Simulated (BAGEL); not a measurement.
# SO2 (SMILES O=S=O) at HF/3-21G (density fitting with cc-pvqz-jkfit)

What is the vertical ionisation energy of SO2 at HF/3-21G (density fitting with cc-pvqz-jkfit)? 

The results are computed with BAGEL 1.2.2.

4 further runs of the same task are left out: 3 that didn't finish, 1 set aside as unsound or not needed.

**Measured values to compare with.**

From NIST CCCBDB, for the gas: vertical ionisation energy 12.5 eV; dipole moment 1.63 D.

How close the calculation comes is told below.

## (1) The system as given

SO2: 3 atoms, total charge 0, spin state singlet. SMILES: `O=S=O`. The coordinates come from a PBE0-D4/def2-TZVP relaxation.

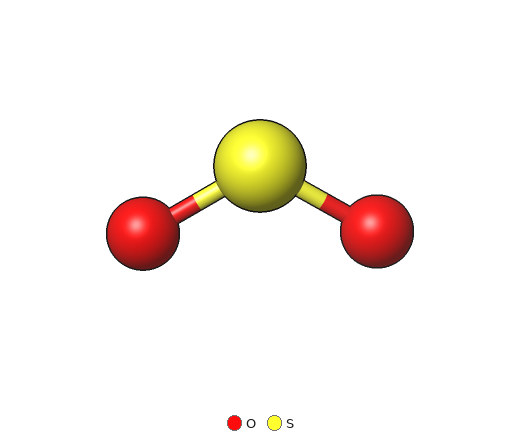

Viewed from a chosen angle; oxygen red, sulfur yellow.

## (2) The energy at HF/3-21G (density fitting with cc-pvqz-jkfit)

Contents of hf.json:

```json
{ "bagel" : [

{
  "title" : "molecule",
  "basis" : "3-21g",
  "df_basis" : "cc-pvqz-jkfit",
  "angstrom" : true,
  "geometry" : [
    { "atom" : "O", "xyz" : [   -0.974420,    0.645900,   -0.459510 ] },
    { "atom" : "S", "xyz" : [    0.269520,    0.357380,    0.186790 ] },
    { "atom" : "O", "xyz" : [    0.704900,   -1.003280,    0.272720 ] }
  ]
},
{ "title" : "hf" },
{ "title" : "print", "file" : "orbitals.molden", "orbitals" : true }

]}
```

Started as:

```
BAGEL_NUM_THREADS=1 BAGEL hf.json > hf.out
```

Standard output:

```text
* using 1 threads per process

  ===============================================================
  ===============================================================

  *** Geometry ***

  { "atom" : "O", "xyz" : [     -1.841387,      1.220574,     -0.868348 ] },
  { "atom" : "S", "xyz" : [      0.509319,      0.675350,      0.352982 ] },
  { "atom" : "O", "xyz" : [      1.332068,     -1.895924,      0.515366 ] },

  Number of auxiliary basis functions:      360

  Since a DF basis is specified, we compute 2- and 3-index integrals:
    o Being stored without compression. Storage requirement is 0.003 GB

  Number of basis functions:       31
  Number of electrons      :       32

    * METHOD: MOLECULE                             0.08

  *** RHF ***

  === Nuclear Repulsion ===
   108.3938218340

      * DIIS with orbital gradients will be used.

  === RHF iteration (3-21g) ===
      0       -544.05609359          0.04469353           0.01
      1       -544.16172533          0.03233713           0.01
      2       -544.24592521          0.00155993           0.01
      3       -544.24662771          0.00040274           0.01
      4       -544.24668533          0.00008410           0.01
      5       -544.24668773          0.00002106           0.01
      6       -544.24668782          0.00000300           0.01
      7       -544.24668782          0.00000132           0.01
      8       -544.24668782          0.00000041           0.01
      9       -544.24668783          0.00000024           0.01
     10       -544.24668783          0.00000008           0.01
     11       -544.24668783          0.00000002           0.01
     12       -544.24668783          0.00000000           0.01
    * SCF iteration converged.

    * Permanent dipole moment:
           (   -0.559601,    -0.742024,    -0.387830) a.u.

    * METHOD: HF                                   0.18

    * METHOD: PRINT                                0.00

  ===============================================================
```

Run time: 0.38 s. Hardware: 1 thread of Arm Neoverse V1, shared host.

## (3) The doublet cation

Contents of input.json:

```json
{ "bagel": [

{
  "title": "molecule",
  "basis": "3-21g",
  "df_basis": "cc-pvqz-jkfit",
  "angstrom": true,
  "geometry": [
    { "atom": "O", "xyz": [   -0.974420,    0.645900,   -0.459510 ] },
    { "atom": "S", "xyz": [    0.269520,    0.357380,    0.186790 ] },
    { "atom": "O", "xyz": [    0.704900,   -1.003280,    0.272720 ] }
  ]
},
{
  "title": "uhf",
  "charge": 1,
  "nopen": 1
},
{
  "title": "print",
  "file": "orbitals.molden",
  "orbitals": true
}

]}
```

Started as:

```
BAGEL_NUM_THREADS=1 BAGEL input.json > input.out
```

Standard output:

```text
* using 1 threads per process

  ===============================================================
  ===============================================================

  *** Geometry ***

  { "atom" : "O", "xyz" : [     -1.841387,      1.220574,     -0.868348 ] },
  { "atom" : "S", "xyz" : [      0.509319,      0.675350,      0.352982 ] },
  { "atom" : "O", "xyz" : [      1.332068,     -1.895924,      0.515366 ] },

  Number of auxiliary basis functions:      360

  Since a DF basis is specified, we compute 2- and 3-index integrals:
    o Being stored without compression. Storage requirement is 0.003 GB

  Number of basis functions:       31
  Number of electrons      :       32

    * METHOD: MOLECULE                             0.08

  *** Open-shell HF ***

  === Nuclear Repulsion ===
   108.3938218340

      * DIIS with orbital gradients will be used.

  === UHF iteration (3-21g) ===
      0       -543.59182534          0.08263935           0.02
      1       -543.70262057          0.07307969           0.02
      2       -543.74714031          0.06063524           0.02
      3       -543.82077492          0.00240834           0.02
      4       -543.82231303          0.00168142           0.02
      5       -543.82313856          0.00075175           0.02
      6       -543.82334973          0.00023756           0.02
      7       -543.82338575          0.00007590           0.02
      8       -543.82339645          0.00001975           0.02
      9       -543.82339914          0.00000819           0.02
     10       -543.82339990          0.00000635           0.02
     11       -543.82340027          0.00000415           0.02
     12       -543.82340058          0.00000361           0.02
     13       -543.82340085          0.00000254           0.02
     14       -543.82340096          0.00000143           0.02
     15       -543.82340096          0.00000072           0.02
     16       -543.82340096          0.00000060           0.02
     17       -543.82340096          0.00000043           0.02
     18       -543.82340096          0.00000044           0.02
     19       -543.82340096          0.00000046           0.02
     20       -543.82340096          0.00000037           0.02
     21       -543.82340096          0.00000030           0.02
     22       -543.82340096          0.00000027           0.02
     23       -543.82340096          0.00000025           0.02
     24       -543.82340096          0.00000026           0.02
     25       -543.82340096          0.00000012           0.02
     26       -543.82340096          0.00000007           0.02
     27       -543.82340096          0.00000004           0.02
     28       -543.82340096          0.00000002           0.02
     29       -543.82340096          0.00000001           0.02
     30       -543.82340096          0.00000001           0.02
     31       -543.82340096          0.00000001           0.02
     32       -543.82340096          0.00000001           0.02
     33       -543.82340096          0.00000001           0.02
     34       -543.82340096          0.00000001           0.02
     35       -543.82340096          0.00000001           0.02
    * SCF iteration converged.

    * S^2 (UHF) is 0.8064

    * Permanent dipole moment:
           (   -0.474212,    -0.628799,    -0.328651) a.u.

    * METHOD: UHF                                  0.81

    * METHOD: PRINT                                0.00

  ===============================================================
```

It took 1 s on 1 thread of Arm Neoverse V1, shared host.

## (4) Outcome

At HF/3-21G (density fitting with cc-pvqz-jkfit):

| quantity | value |
| --- | --- |
| singlet SO2: total energy | -544.24669 Eh |
| singlet SO2: dipole moment | 2.56 D |
| singlet SO2: HOMO energy | -12.68 eV |
| singlet SO2: LUMO energy | 0.24 eV |
| singlet SO2: HOMO–LUMO gap | 12.93 eV |
| doublet cation: total energy | -543.82340 Eh |
| doublet cation: ⟨S²⟩ | 0.806 |
| vertical ionisation energy (to the doublet cation) | 11.518 eV |

**Reading.** Removing an electron at fixed nuclei costs 11.52 eV (266 kcal/mol). The negative HOMO energy of the first species, 12.68 eV, lies 1.16 eV above that difference. The measured vertical value is 12.50 eV (NIST CCCBDB): this level is 0.98 eV (8 %) too low. At HF/3-21G: Experiment gives 1.63 D for the dipole moment (NIST CCCBDB), so the computed value is 0.93 D (57 %) too high.
